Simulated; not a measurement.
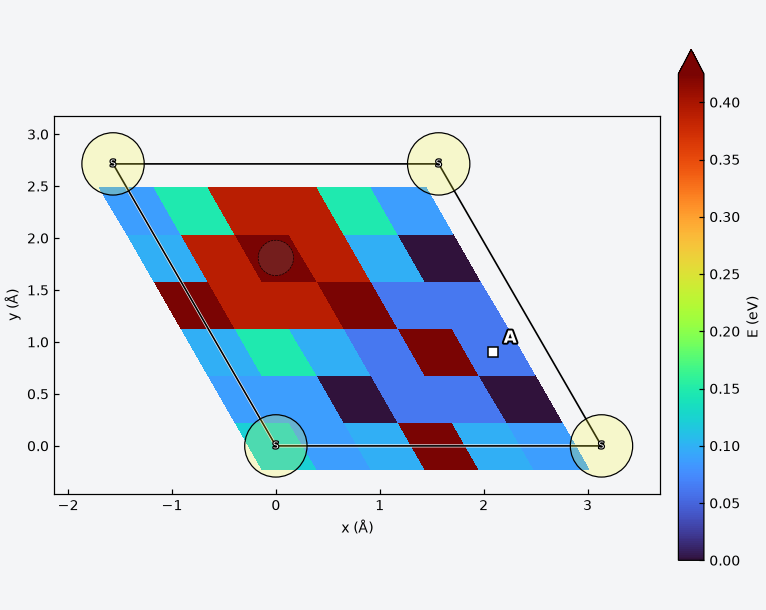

F on a two-dimensional sheet of MoS₂ (3 atoms of substrate and one adsorbate in a 1 × 1 cell). 
- F is moved over the surface cell; relaxed at each place: the height of the adsorbate's atoms and the top layer of the substrate; the origin of the map has the adsorbate above S3.
- Places are given modulo a cell vector. The map is drawn in real space over the plane of the surface.
- The scan uses a 6 × 6 grid; 10 points were computed and 26 follow by symmetry.
- Energies: eV, counted from the lowest grid point.
- The magnetic moment jumps between some neighbouring points. With one adsorbate in each 1 × 1 cell, its nearest image is 3.1 Å away, so neighbouring adsorbates interact.
- All numbers below come from DFT PBE+D3(BJ), scalar-relativistic, plane waves, PAW. Settings: cutoff 420 eV, k-mesh 9×9×1, gaussian smearing 0.1 eV, spin-polarised.

Drawn: one coloured cell a grid point, labelled circles for the atoms of the top layer and small ones for the second layer, the outline of one cell of the plane, one colour for all values above the top of the scale, the point A.

Q: Which way does the force act at A, and how strong is it?

A: A, at (5/6, 2/6) of the cell vectors, is not a stationary point. The computed force is 0.48 eV/Å in the plane, pointing down in the picture (components 0.08 and −0.47 eV/Å).

PAW datasets: the set soft_1.

Time and hardware: a run of the calculation behind this (4 atoms in its input) took 22 min on one thread of Arm Neoverse V2. Command: `dft run input.yaml --threads 1 --pin off --max-ram 3072MiB --backend cpu --events-out ev --progress --plain --runs-dir out`. The host was shared, and the program was a development build.
